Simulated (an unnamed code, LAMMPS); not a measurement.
# Liquid Al34Mg23Si43 (at. %) at 1700 K (115 atoms), the geometry as built

115 atoms (39 Al, 26 Mg, 50 Si) placed at random at 2.19 g/cm³, melted at 2000 K for 10 ps at fixed volume with the MEAM Al-Si-Mg-Cu-Fe potential (Jelinek et al., Phys. Rev. B 85, 245102 (2012)). Snapshot at the end of a hold of 10 ps at 1700 K and zero pressure.

Calculated values (unnamed code, Kohn-Sham DFT, PBE, PAW (set soft_2), plane waves; cutoff 420 eV, Γ point, fermi-dirac smearing of 0.025 eV; density 1.75 g/cm³) for the geometry as built.

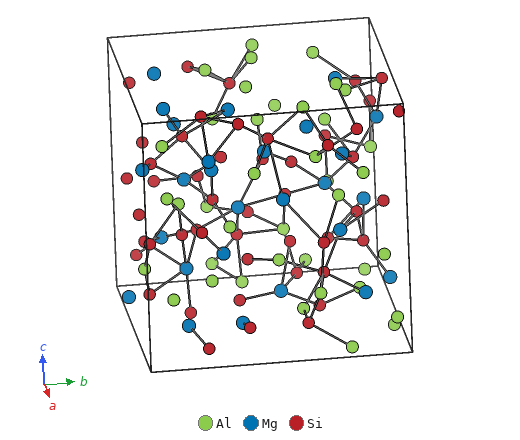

The structure (aluminium green, magnesium blue, silicon red). Bonds to atoms that aren't drawn are left out. Some periodic images of atoms are drawn too.

Cell vectors (Å):

```
14.319 0.000 0.000
0.000 14.319 0.000
0.000 0.000 14.319
```

Positions (Å):

```
1 Al 12.563 1.425 9.274
2 Al 10.077 11.186 14.265
3 Al 2.635 8.906 3.502
4 Al 7.719 11.961 13.023
5 Al 2.982 7.455 13.598
6 Al 9.867 5.127 6.425
7 Al 10.184 7.707 4.430
8 Al 12.325 9.658 10.960
9 Al 9.981 13.901 0.126
10 Al 4.291 7.503 10.488
11 Al 1.723 5.357 9.808
12 Al 14.067 12.022 10.457
13 Al 1.155 8.858 10.111
14 Al 12.160 9.084 13.806
15 Al 1.511 11.006 13.114
16 Al 13.301 13.697 1.728
17 Al 13.449 6.139 10.659
18 Al 1.339 11.557 5.594
19 Al 1.525 10.177 1.229
20 Al 10.935 3.921 3.775
21 Al 6.059 6.729 13.049
22 Al 10.805 8.880 1.755
23 Al 1.965 5.020 1.574
24 Al 3.642 4.824 13.327
25 Al 11.318 1.402 11.861
26 Al 0.748 4.992 4.453
27 Al 10.068 0.357 4.448
28 Al 4.771 11.128 10.381
29 Al 0.166 7.860 13.323
30 Al 12.814 13.164 5.223
31 Al 8.216 12.300 1.781
32 Al 9.927 2.350 7.990
33 Al 1.121 13.449 0.278
34 Al 13.132 11.184 0.151
35 Al 12.013 10.876 8.542
36 Al 1.294 13.998 7.367
37 Al 4.093 6.366 1.157
38 Al 13.569 1.472 3.792
39 Al 14.255 9.437 3.777
40 Mg 7.573 7.418 9.788
41 Mg 4.520 1.933 13.660
42 Mg 4.892 6.201 5.738
43 Mg 9.161 9.593 11.595
44 Mg 4.638 13.982 10.254
45 Mg 11.285 12.251 2.576
46 Mg 10.936 5.520 1.235
47 Mg 8.203 11.602 9.554
48 Mg 9.889 11.148 5.781
49 Mg 4.175 2.943 10.547
50 Mg 11.988 7.837 8.522
51 Mg 2.692 2.213 3.574
52 Mg 5.701 14.282 1.353
53 Mg 9.016 4.323 9.463
54 Mg 4.992 3.289 7.611
55 Mg 3.696 13.227 5.270
56 Mg 12.950 3.726 11.364
57 Mg 8.281 1.906 12.933
58 Mg 6.548 8.181 1.342
59 Mg 8.657 5.394 12.739
60 Mg 4.822 11.776 12.710
61 Mg 6.912 3.016 3.177
62 Mg 5.203 10.956 6.871
63 Mg 12.722 4.386 5.941
64 Mg 9.247 0.532 9.856
65 Mg 11.046 2.547 1.344
66 Si 7.190 4.553 7.118
67 Si 13.127 8.847 1.726
68 Si 1.977 13.214 11.460
69 Si 11.704 9.953 4.066
70 Si 3.335 6.270 3.641
71 Si 13.980 3.261 0.979
72 Si 6.026 14.185 12.938
73 Si 11.777 7.143 12.013
74 Si 8.663 0.749 2.473
75 Si 3.921 9.398 1.366
76 Si 7.956 2.712 5.505
77 Si 12.940 5.415 13.388
78 Si 6.896 3.048 10.797
79 Si 0.667 1.019 11.871
80 Si 4.527 11.095 3.460
81 Si 3.965 7.754 8.078
82 Si 5.161 5.338 8.800
83 Si 1.223 11.536 8.174
84 Si 2.186 4.376 6.759
85 Si 0.100 14.191 9.570
86 Si 4.352 0.253 7.699
87 Si 3.693 8.930 5.863
88 Si 13.160 9.842 6.287
89 Si 7.572 5.789 1.354
90 Si 1.533 2.059 6.418
91 Si 5.241 0.980 4.305
92 Si 13.541 5.590 1.846
93 Si 6.529 1.321 9.214
94 Si 7.495 10.166 0.683
95 Si 7.191 12.396 5.803
96 Si 12.962 14.235 13.426
97 Si 11.709 12.047 12.149
98 Si 13.854 3.116 7.633
99 Si 6.167 12.436 8.587
100 Si 1.061 1.003 2.089
101 Si 11.706 0.501 6.440
102 Si 9.147 13.656 7.001
103 Si 8.017 6.251 3.834
104 Si 1.957 6.337 11.866
105 Si 5.782 8.870 3.882
106 Si 6.046 12.838 3.700
107 Si 11.583 3.564 13.501
108 Si 1.062 4.191 12.675
109 Si 4.708 3.926 4.565
110 Si 6.085 9.058 8.551
111 Si 14.117 10.145 12.199
112 Si 6.617 0.570 6.370
113 Si 6.896 3.173 0.609
114 Si 0.980 7.182 4.034
115 Si 2.027 1.444 8.871
```

Predict the forces and charges.

Columns: atom, q, fx, fy, fz (forces in eV/Å, q the Löwdin charge in e).

```
1 -0.13 -0.386 0.650 -0.281
2 -0.22 0.240 -0.479 0.122
3 0.14 0.540 0.412 0.272
4 -0.48 -0.109 0.311 0.071
5 0.12 0.151 1.860 0.385
6 -0.42 -0.475 -0.293 -0.279
7 -0.03 -0.179 -0.114 -0.158
8 -0.19 -1.976 -0.685 -1.464
9 -0.23 -0.051 0.281 0.222
10 0.00 0.166 -0.141 0.775
11 -0.02 -0.347 -0.832 -2.001
12 0.16 0.136 -0.967 0.055
13 0.10 -0.009 -0.110 0.052
14 0.03 -1.488 -1.166 -1.175
15 -0.06 3.515 2.234 1.014
16 -0.25 -0.007 0.510 -0.083
17 -0.38 1.484 0.921 -0.880
18 -0.18 -0.560 -0.456 -0.060
19 0.13 -0.586 -0.332 0.482
20 -0.66 -0.177 0.202 0.438
21 -0.48 -0.484 -0.371 -0.012
22 -0.10 -2.220 0.233 0.345
23 0.09 -1.070 -0.374 0.239
24 -0.28 -0.052 -0.469 -0.157
25 -0.49 0.046 -0.191 0.425
26 -0.26 0.369 -2.197 0.365
27 0.01 0.223 0.029 0.773
28 -0.52 0.392 -1.362 -2.212
29 0.15 0.536 -0.717 0.248
30 -0.10 0.901 -0.971 -0.810
31 -0.11 -0.216 0.671 0.423
32 -0.55 0.532 -0.390 -1.757
33 0.09 0.194 -0.139 -0.923
34 0.08 0.800 1.926 0.821
35 -0.32 0.139 -0.053 -0.371
36 0.08 0.125 -0.863 -0.940
37 -0.09 1.405 0.273 0.979
38 -0.04 -0.441 0.148 0.352
39 0.07 0.733 0.631 0.786
40 0.95 0.185 -0.682 0.405
41 1.11 0.147 0.493 -0.085
42 1.36 0.634 0.594 0.879
43 0.85 0.239 -0.109 0.369
44 1.33 -0.325 0.066 1.088
45 1.36 -0.792 -0.411 0.234
46 1.24 -0.717 0.516 0.028
47 1.08 1.237 -0.451 0.608
48 1.19 0.072 0.163 0.068
49 1.16 -0.390 0.300 -0.017
50 1.07 0.077 0.018 -0.126
51 1.32 0.506 0.417 0.767
52 1.14 0.362 0.039 0.259
53 1.09 -0.526 0.678 0.418
54 1.33 -0.789 -2.045 -1.508
55 1.29 -0.222 0.279 0.024
56 1.39 0.472 -1.469 -1.095
57 1.21 -0.061 -0.209 0.087
58 1.41 -0.948 -1.698 0.700
59 1.00 0.054 -0.146 0.062
60 1.30 -0.383 0.348 2.111
61 1.36 -0.075 0.221 -0.321
62 1.32 -0.689 -0.928 -0.847
63 1.29 -0.817 0.558 -0.840
64 1.19 -0.243 -0.226 0.272
65 1.32 -0.474 -1.284 0.964
66 -0.51 0.910 0.191 -0.310
67 -0.09 2.236 -0.303 -0.788
68 -0.25 -0.133 -0.029 0.368
69 -0.53 -0.553 -0.210 0.503
70 -0.21 -0.837 -0.487 -0.704
71 -0.10 0.474 0.069 0.085
72 -1.31 0.202 -0.483 -0.193
73 -0.37 -1.080 0.422 0.773
74 -0.47 0.204 -0.425 -0.935
75 -0.31 0.713 0.082 0.161
76 -0.30 0.235 -0.213 1.414
77 -0.18 0.993 0.688 0.466
78 -0.89 0.418 0.473 0.158
79 -0.09 -0.403 -0.328 0.033
80 -0.21 -0.176 -1.300 -0.082
81 -0.14 0.301 -0.076 -0.726
82 -0.63 0.493 1.946 0.898
83 -0.09 -0.576 -0.217 0.446
84 -0.17 -0.237 -0.117 -0.148
85 -0.06 0.563 1.014 0.325
86 -0.49 0.455 0.074 0.043
87 -0.36 0.316 -0.036 -0.356
88 -0.19 -0.029 0.441 -0.480
89 -0.58 0.149 -1.380 -0.267
90 -0.22 -0.493 0.267 0.328
91 -0.74 0.077 -0.268 -0.241
92 -0.28 0.840 -0.103 -0.084
93 -0.56 -0.305 -0.485 -0.886
94 -0.56 1.362 2.622 -1.415
95 -0.40 0.345 0.793 0.284
96 -0.08 -0.161 -0.343 -0.404
97 -0.11 0.142 0.104 0.762
98 -0.43 1.263 -1.269 1.120
99 -0.79 -1.480 1.453 -0.087
100 -0.47 -0.647 -0.126 -1.155
101 -0.14 -1.271 1.229 0.914
102 -0.42 0.085 0.237 -0.177
103 -0.22 0.033 -0.056 -0.139
104 -0.14 -0.744 0.467 0.341
105 -0.28 -1.026 0.504 0.475
106 -0.28 0.796 0.718 -0.269
107 -0.87 -0.917 -0.319 -0.247
108 -0.22 -0.328 -0.187 0.253
109 -0.83 -0.218 -0.304 0.081
110 -0.80 -0.956 0.367 0.404
111 -0.27 -0.765 -0.773 -0.618
112 0.03 0.192 0.319 0.099
113 -0.98 0.365 0.811 -0.516
114 -0.02 0.430 1.241 -0.651
115 -0.19 0.416 0.649 0.564
```

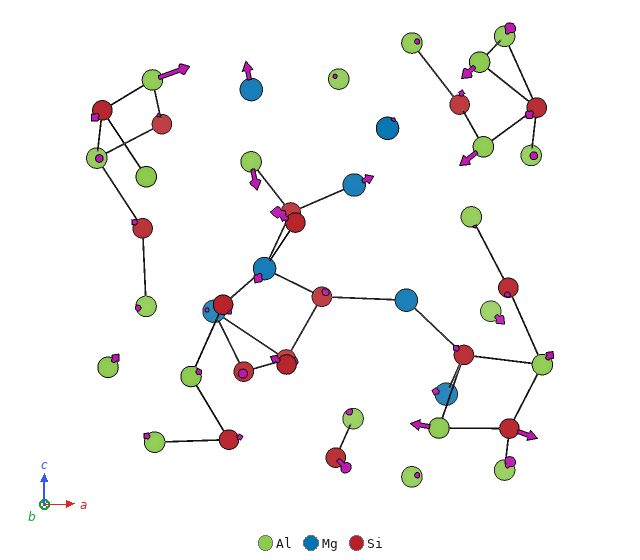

The forces as arrows, the longest 4.29 eV/Å. Drawn is a slice 5 Å thick, seen along the normal of the ac plane. Bonds to atoms that aren't drawn are left out.

The force components of 0.75 eV/Å r.m.s. hold both thermal displacement and the mismatch between the potential that made the cell and DFT. The network of bonds at the start is that of the classical potential that made the cell, and needn't be the one that DFT or experiment would give. The electron count is odd and the run has no spin polarisation, so levels at the top are partly filled by construction. Only the Γ point is sampled, in a cell whose shortest periodic width is 14 Å, which is coarse for a cell with partly filled levels. The Löwdin charges lack the electrons that the projection spills, 0.065 e an atom on average.

The r.m.s. force component is 0.753 eV/Å; the longest force, 4.29 eV/Å, acts on Al15.

Cost of the run (unnamed code, SCF and DOS, PBE, Mg26Al39Si50, 115 atoms, k-mesh 1×1×1, cutoff 420 eV): 22 s of wall time on 8 threads of Arm Neoverse V2, shared host.

[Logs are printed without paths, hosts, clocks, repeated set-up lines and the standing remarks that a program may print on its own settings, such as how far it seeks lower states.]

[Hosts, paths, dates, database ids (printed as entryN), source tags and the programs' standing remarks are cut or masked in the printed files.]
